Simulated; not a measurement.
# The band structure of ZrO₂ by PBEsol and r²SCAN

ZrO₂, tetragonal, space group P4₂/nmc (No. 137), with a = 3.584 Å and c = 5.178 Å. The same cell and path were run with PBEsol and r²SCAN. Each set has its zero at its own valence-band top.

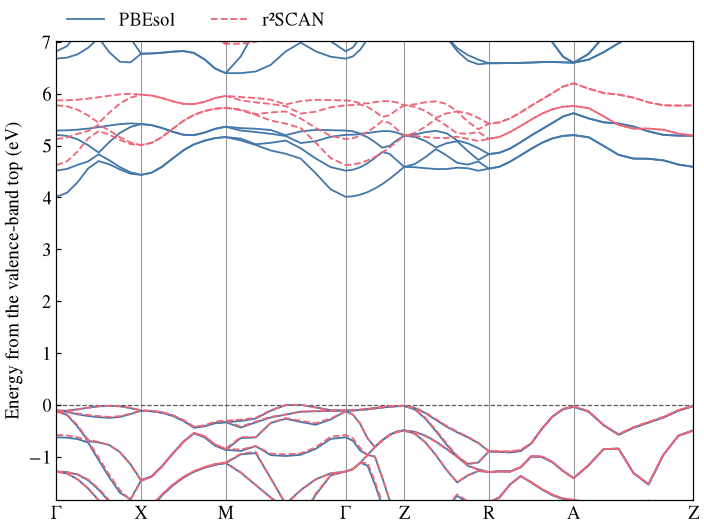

```
functional  gap on the path (eV)  smallest vertical gap (eV)                                     valence top  conduction bottom
    PBEsol                  4.01                        4.12  between Γ and M (about 37 % of the way from Γ)                  Γ
    r²SCAN                  4.62                        4.73  between Γ and M (about 37 % of the way from Γ)                  Γ
```

r²SCAN gives the widest gap on this path, 4.62 eV, and PBEsol the narrowest, 4.01 eV: 0.61 eV apart. Both band edges stay at the same points. Pure ZrO₂ takes this form only at high temperature.

Unless a measurement is named, the values are calculated.

Wall times of the underlying runs (SCF, dense-mesh levels and bands, from a saved state, ZrO2, 6 atoms, k-mesh 6×6×4, cutoff 600 eV), all on 8 threads of Arm Neoverse V1, shared host:

| level | dense mesh | wall time |
| --- | --- | --- |
| PBEsol | 14×14×10 | 6.7 s |
| r2SCAN | 12×12×8 | 6.8 s |

Each time is that of one step. Some steps read the files of earlier runs, which need not all be listed here.
